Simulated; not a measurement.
# Al2S (singlet): one geometry, many settings

What do other methods and options give for Al2S (singlet) at this geometry, and how long do they take?

Computed with an electronic-structure code, Gaussian basis. Level: the settings change from run to run.

35 further runs of the same task are left out: 11 for a known fault of the program, 11 that didn't finish, 13 set aside as unsound or not needed. Runs told in other sessions of the task aren't counted.

**1. The geometry**

The geometry is a PBE0/def2-TZVP stationary point (not a proven minimum) of the parent state, kept for this charge and spin.

3 atoms, charge 0, spin multiplicity 1.

Atoms are counted from 1 here; the program's logs count them from 0.

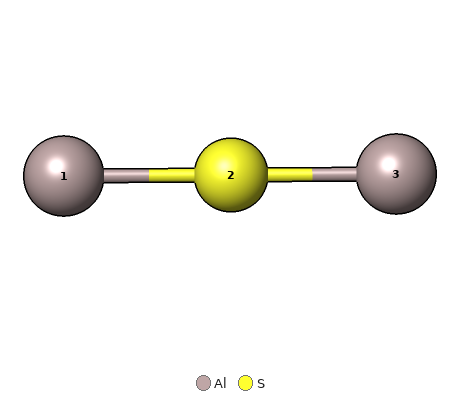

The geometry (aluminium light grey, sulfur yellow); atoms are numbered from 1 in the order of the file.

**2. CCSDT/6-31G**

File in.yaml:

```yaml
crystal:
  periodic: [false, false, false]
  atoms:
    - {symbol: Al, position_ang: [0.000000, 0.000000, 2.184700]}
    - {symbol: S, position_ang: [0.000000, 0.000000, -0.009600]}
    - {symbol: Al, position_ang: [0.000000, 0.000000, -2.175100]}
basis:
  gaussian: {orbitals: 6-31G}
magnetization: {spin_polarized: false}
hamiltonian: {xc: {name: PBE}}
correlation: {method: ccsdt, electrons: valence}
```

Command:

```sh
$ dft run in.yaml --threads 1 --pin off --events-out ev --progress --plain --max-ram 2393MiB
```

Log (excerpt; [...] marks lines left out):

```text
Functional definition: PBE
  name "PBE"
  cite "Perdew, Burke & Ernzerhof, Phys. Rev. Lett. 77, 3865 (1996) doi:10.1103/PhysRevLett.77.3865"
  parent pbe
[...]
755 factors; integrals over basis functions are off by at most 9.5e-8 eV
[...]
mean field -24016.13613228 eV, -882.5767241396 hartree, gradient 1.1e-6 eV, S^2 0.000000; 0 other end points of the search recorded, 0 dependent functions left out
15 core orbitals not correlated: weight in the atoms' cores, before any rotation towards them, 1.000 or more for the frozen orbitals, at most 0.000 for the correlated occupied ones
reference -23982.09686110 eV, -881.3258039962 hartree; 6, 6 occupied and 18, 18 virtual orbitals, 755 factors
second order -2.97553894 eV of doubles, -0.29471256 eV of singles
cycle   1  -3.48797506 eV  change   -2.3e-1 eV  update   1.1e-1
[...]
cycle  14  -3.94371312 eV  change    2.4e-8 eV  update   7.1e-7
Total energy: -23986.04057422 eV, -881.4707327803 hartree
```

Run time: 2.1 s. Hardware: 1 thread of Arm Neoverse V1, shared host.

From the report: correlation -3.9437 eV; T1 0.023; largest double amplitude 0.06. The orbitals are Kohn-Sham ones, so correlation energy and T1 don't compare with those on Hartree-Fock orbitals.

**3. BCCD on RHF/6-31G**

Edit in.yaml of step 2 so:

```diff
@@ -9,3 +9,4 @@
 magnetization: {spin_polarized: false}
-hamiltonian: {xc: {name: PBE}}
-correlation: {method: ccsdt, electrons: valence}
+correlation: {method: bccd, electrons: outside_noble_gas}
+accuracy: high
+output: {forces: true}
```

The command is unchanged.

Log (excerpt; [...] marks lines left out):

```text
Functional definition: HF
  name "HF"
  cite "Fock, Z. Phys. 61, 126 (1930) doi:10.1007/BF01340294"
  parent pbe
[...]
801 factors; integrals over basis functions are off by at most 3.9e-9 eV
[...]
mean field -23982.69017417 eV, -881.3476078494 hartree, gradient 1.7e-8 eV, S^2 0.000000; 0 other end points of the search recorded, 0 dependent functions left out
15 core orbitals not correlated: weight in the atoms' cores, before any rotation towards them, 1.000 or more for the frozen orbitals, at most 0.000 for the correlated occupied ones
reference -23982.69017417 eV, -881.3476078494 hartree; 6, 6 occupied and 18, 18 virtual orbitals, 801 factors
second order -2.64223266 eV of doubles, -0.00000000 eV of singles
cycle   1  -3.09661236 eV  change   -4.5e-1 eV  update   1.0e-1
[...]
cycle  21  -3.41317262 eV  change  -2.2e-10 eV  update  6.6e-10
[...]
Total energy: -23986.10334679 eV, -881.4730396296 hartree
Atom 0 at     0.000000     0.000000     2.184700 Å, force     0.000000    -0.000000     1.588825 eV/Å
Atom 1 at     0.000000     0.000000    -0.009600 Å, force    -0.000000     0.000000     0.403163 eV/Å
Atom 2 at     0.000000     0.000000    -2.175100 Å, force    -0.000000     0.000000    -1.991988 eV/Å
Dipole moment:    -0.000000     0.000000     0.049683 e Å
```

Wall time 2.2 s (1 thread of Arm Neoverse V1, shared host).

From the report: correlation -3.4132 eV; largest double amplitude 0.06.

**4. BCCD(T) on UHF/cc-pVDZ**

File in.yaml:

```yaml
crystal:
  periodic: [false, false, false]
  atoms:
    - {symbol: Al, position_ang: [0.000000, 0.000000, 2.184700]}
    - {symbol: S, position_ang: [0.000000, 0.000000, -0.009600]}
    - {symbol: Al, position_ang: [0.000000, 0.000000, -2.175100]}
basis:
  gaussian: {orbitals: cc-pVDZ, point_charges: [{charge: 1.00, position_ang: [3.441, -0.334, -0.229]}]}
magnetization: {spin_polarized: true, initial_magnetization: 0}
correlation: {method: bccd_t, electrons: outside_noble_gas}
output: {forces: true}
```

Same command.

Log (excerpt; [...] marks lines left out):

```text
Functional definition: HF
  name "HF"
  cite "Fock, Z. Phys. 61, 126 (1930) doi:10.1007/BF01340294"
  parent pbe
[...]
556 factors; integrals over basis functions are off by at most 5.6e-4 eV
[...]
mean field -23985.22633789 eV, -881.4408101470 hartree, gradient 2.8e-6 eV, S^2 0.000000; 9 other end points of the search recorded, 0 dependent functions left out
determinant -23985.22633789 eV, -881.4408101470 hartree, with singles and doubles -23992.08837898 eV, -881.6929855059 hartree
determinant -23982.35146335 eV, -881.3351604564 hartree, with singles and doubles -23989.26928537 eV, -881.5893857268 hartree
determinant -23982.01058194 eV, -881.3226332957 hartree, with singles and doubles -23988.99543635 eV, -881.5793219607 hartree
15 core orbitals not correlated: weight in the atoms' cores, before any rotation towards them, 1.000 or more for the frozen orbitals, at most 0.000 for the correlated occupied ones
reference -23985.22633789 eV, -881.4408101470 hartree; 6, 6 occupied and 33, 33 virtual orbitals, 556 factors
second order -5.92755690 eV of doubles, -0.00000000 eV of singles
cycle   1  -6.85245471 eV  change    9.6e-3 eV  update   4.8e-3
[...]
cycle   5  -6.85159470 eV  change  -2.7e-10 eV  update   3.4e-9
perturbative correction -0.26115847 eV, -0.0095973968 hartree
[...]
Total energy: -23992.33909105 eV, -881.7021990047 hartree
Atom 0 at     0.000000     0.000000     2.184700 Å, force    -0.105134     0.010205     1.331033 eV/Å
Atom 1 at     0.000000     0.000000    -0.009600 Å, force     0.550870    -0.053470     0.199275 eV/Å
Atom 2 at     0.000000     0.000000    -2.175100 Å, force    -0.066409     0.006446    -1.529243 eV/Å
Dipole moment:    -0.552392     0.053618     0.102906 e Å
```

It took 12 s on 1 thread of Arm Neoverse V1, shared host.

From the report: ⟨S²⟩ of the determinant 0.000 (pure singlet: 0.00); correlation -7.1128 eV; largest double amplitude 0.06.

**5. CCSDT on UHF/STO-3G**

File in.yaml:

```yaml
crystal:
  periodic: [false, false, false]
  atoms:
    - {symbol: Al, position_ang: [0.000000, 0.000000, 2.184700]}
    - {symbol: S, position_ang: [0.000000, 0.000000, -0.009600]}
    - {symbol: Al, position_ang: [0.000000, 0.000000, -2.175100]}
basis:
  gaussian: {orbitals: STO-3G}
magnetization: {spin_polarized: true, initial_magnetization: 0}
correlation: {method: ccsdt, electrons: all}
accuracy: high
output: {forces: true}
```

Same command.

Log (excerpt; [...] marks lines left out):

```text
Functional definition: HF
  name "HF"
  cite "Fock, Z. Phys. 61, 126 (1930) doi:10.1007/BF01340294"
  parent pbe
[...]
466 factors; integrals over basis functions are off by at most 1.1e-8 eV
[...]
mean field -23705.55649482 eV, -871.1631329814 hartree, gradient 5.5e-8 eV, S^2 0.000000; 0 other end points of the search recorded, 0 dependent functions left out
reference -23705.55649482 eV, -871.1631329814 hartree; 21, 21 occupied and 6, 6 virtual orbitals, 466 factors
second order -2.15356576 eV of doubles, -0.00000000 eV of singles
cycle   1  -2.45539699 eV  change   -3.0e-1 eV  update   1.1e-1
[...]
cycle  21  -2.94237233 eV  change   -3.4e-9 eV  update   4.9e-9
[...]
Total energy: -23708.49886716 eV, -871.2712631703 hartree
Atom 0 at     0.000000     0.000000     2.184700 Å, force     0.000000    -0.000000    -1.862631 eV/Å
Atom 1 at     0.000000     0.000000    -0.009600 Å, force    -0.000000    -0.000000     0.342838 eV/Å
Atom 2 at     0.000000     0.000000    -2.175100 Å, force    -0.000000     0.000000     1.519792 eV/Å
Dipole moment:    -0.000000     0.000000     0.048006 e Å
```

It took 64 s on 1 thread of Arm Neoverse V1, shared host; peak memory 0.81 GiB.

From the report: ⟨S²⟩ of the determinant 0.000 (pure singlet: 0.00); correlation -2.9424 eV; T1 0.012; largest double amplitude 0.07.

**6. The runs in one table**

```csv
level,correlated,functions,energy (eV),time
CCSDT/6-31G (on PBE orbitals),valence,39,-23986.0406,2.1 s
BCCD on RHF/6-31G,outside noble gas,39,-23986.1033,2.2 s
BCCD(T) on UHF/cc-pVDZ (beside a point charge),outside noble gas,54,-23992.3391,12 s
CCSDT on UHF/STO-3G,all,27,-23708.4989,64 s
```

**7. Results**

```
quantity                                 value
    runs                                     4
quickest  CCSDT/6-31G (on PBE orbitals), 2.1 s
 slowest             CCSDT on UHF/STO-3G, 64 s
```

**Reading.** Total energies in different bases, with other cores or another treatment of relativity can't be set against each other. CCSDT on UHF/STO-3G took 30 times as long as CCSDT/6-31G (on PBE orbitals); the jobs differ in more than the method.
